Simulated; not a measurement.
# RbLuS2 (R-3m): charge-density difference against the sublattices from a Python script

A script is to give a charge-density difference against the sublattices; the system is RbLuS2 (R-3m).

Computed with an electronic-structure code through its Python package. Level of theory: DFT PBEsol, plane waves, PAW.

## Step 1: Starting point

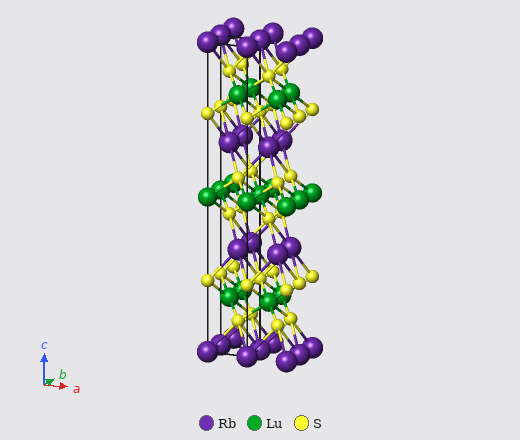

The structure that the script starts from, seen slightly off an axis (rubidium purple, lutetium green, sulfur yellow). 2×2×1 cells are drawn. The cell is the conventional one. Atoms on cell faces are repeated.

The script holds or builds the structure itself.

## Step 2: The code

rblus2.py reads:

```python
"""Density difference of RbLuS2 against its sublattices."""

import dft as az
import numpy as np

vectors0 = np.array([
    [1.9955, 1.152102, 7.612667],
    [-1.9955, 1.152102, 7.612667],
    [0.0, -2.304205, 7.612667],
])
sites = [
    ("Rb", [0.0, 0.0, 0.0]),
    ("Lu", [0.5, 0.5, 0.5]),
    ("S", [0.2303, 0.2303, 0.2303]),
    ("S", [0.7697, 0.7697, 0.7697]),
]


def build(cell):
    crystal = az.Crystal(lattice=az.Lattice.of(cell))
    for symbol, position in sites:
        crystal = crystal.atom(symbol, position)
    return crystal


def main() -> None:
    # one cutoff and one grid for all runs, so that the fields can be subtracted
    def solve(crystal):
        return (
            crystal.calculation()
            .functional("pbesol")
            .occupations("gaussian", width=50 * az.meV)
            .basis(460, grid_basis="typed")
            .kpoints(6, 6, 6)
            .density()
            .run(threads=1)
        )


    whole = solve(build(vectors0))
    difference = whole.density().channels[0].density_e_per_ang3.copy()
    binding = whole.report["free_energy_ev"]
    for element in ["Rb", "Lu", "S"]:
        part = az.Crystal(lattice=az.Lattice.of(vectors0))
        for symbol, position in sites:
            if symbol == element:
                part = part.atom(symbol, position)
        alone = solve(part)
        difference -= alone.density().channels[0].density_e_per_ang3
        binding -= alone.report["free_energy_ev"]
        print(f"{element} sublattice: {alone.report['n_electrons']:g} electrons, {alone.report['n_iterations']} iterations")

    voxel = abs(np.linalg.det(vectors0)) / difference.size
    print(f"energy of the crystal less its unpolarised sublattices: {binding / len(sites):.4f} eV/atom")
    print(f"net charge of the difference {difference.sum() * voxel:.5f} e, charge rearranged {0.5 * np.abs(difference).sum() * voxel:.3f} e")
    print(f"extremes {difference.min():.4f} and {difference.max():.4f} e/A^3")
    for (symbol, position) in sites:
        index = tuple(int(round(p * n)) % n for p, n in zip(position, difference.shape))
        print(f"  change of the pseudo-density at the grid point nearest {symbol}: {difference[index]:+.4f} e/A^3")


if __name__ == "__main__":
    main()
```

## Step 3: The input behind the calls

The package turns the script's settings into the engine's input (first run):

```yaml
crystal:
  lattice:
    - [1.9955, 1.152102, 7.612667]
    - [-1.9955, 1.152102, 7.612667]
    - [0.0, -2.304205, 7.612667]
  atoms:
    - { symbol: Rb, position: [0.0, 0.0, 0.0] }
    - { symbol: Lu, position: [0.5, 0.5, 0.5] }
    - { symbol: S, position: [0.2303, 0.2303, 0.2303] }
    - { symbol: S, position: [0.7697, 0.7697, 0.7697] }
basis:
  ecutwfc: 460.0
  fft_grid_basis: typed
kpoints:
  mp_grid:
    grid: [6, 6, 6]
hamiltonian:
  xc: pbesol
scf:
  occupations:
    method: gaussian
    width: 0.05
output:
  write_density: true
```

## Step 4: Launch

Run with:

```console
$ python rblus2.py
```

What it wrote:

```text
Rb sublattice: 9 electrons, 6 iterations
Lu sublattice: 25 electrons, 10 iterations
S sublattice: 12 electrons, 8 iterations
energy of the crystal less its unpolarised sublattices: -4.2069 eV/atom
net charge of the difference -0.00000 e, charge rearranged 1.058 e
extremes -0.1227 and 0.1087 e/A^3
  change of the pseudo-density at the grid point nearest Rb: -0.0345 e/A^3
  change of the pseudo-density at the grid point nearest Lu: -0.1227 e/A^3
  change of the pseudo-density at the grid point nearest S: -0.0662 e/A^3
  change of the pseudo-density at the grid point nearest S: -0.0662 e/A^3
```

Wall time 14 s (1 thread of Arm Neoverse V1, shared host); peak memory 0.54 GiB.

## Step 5: What changed from run to run

The engine's inputs for the other runs:

Run 2, against run 1:

```diff
@@ -8,3 +7,0 @@
-    - { symbol: Lu, position: [0.5, 0.5, 0.5] }
-    - { symbol: S, position: [0.2303, 0.2303, 0.2303] }
-    - { symbol: S, position: [0.7697, 0.7697, 0.7697] }
```

Run 3, against run 1:

```diff
@@ -7 +6,0 @@
-    - { symbol: Rb, position: [0.0, 0.0, 0.0] }
@@ -9,2 +7,0 @@
-    - { symbol: S, position: [0.2303, 0.2303, 0.2303] }
-    - { symbol: S, position: [0.7697, 0.7697, 0.7697] }
```

Run 4, against run 1:

```diff
@@ -7,2 +6,0 @@
-    - { symbol: Rb, position: [0.0, 0.0, 0.0] }
-    - { symbol: Lu, position: [0.5, 0.5, 0.5] }
```

## Step 6: What the script built

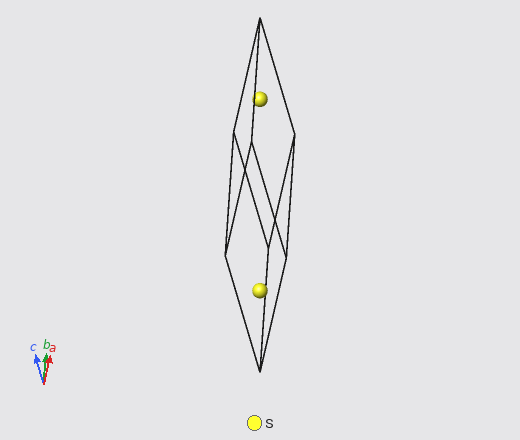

The cell of run 4 as the script built it (2 atoms; sulfur yellow).

## Step 7: The runs side by side

From the records of these 4 runs:

| run | system | energy (eV/atom) | volume (Å³/atom) | SCF cycles | CPU time (s) |
| --- | --- | --- | --- | --- | --- |
| 1 | RbLuS2 (4 atoms) | -4901.4151 | 26.25 | 8 | 5.3 |
| 2 | Rb (1 atom) | -3216.5238 | 105.01 | 6 | 1.6 |
| 3 | Lu (1 atom) | -14608.9267 | 105.01 | 10 | 3.6 |
| 4 | S (2 atoms) | -881.6912 | 52.51 | 8 | 2 |

Energies are free energies F = E - TS of the smeared occupations. Totals carry meaning only in balanced differences at one level of theory.

## Step 8: Outcome

| quantity | value |
| --- | --- |
| crystal less its sublattices | -4.2069 eV/atom |
| runs compared | 4 |

All 4 runs converged, in 6 to 10 cycles. What to keep in mind:
- The fields are valence quantities on the plane-wave grid; their values near the nuclei depend on the potentials.
- Charge moved counts every rearrangement, bonding and polarisation too, and is no transfer between atoms; the bare sublattices are artificial references.
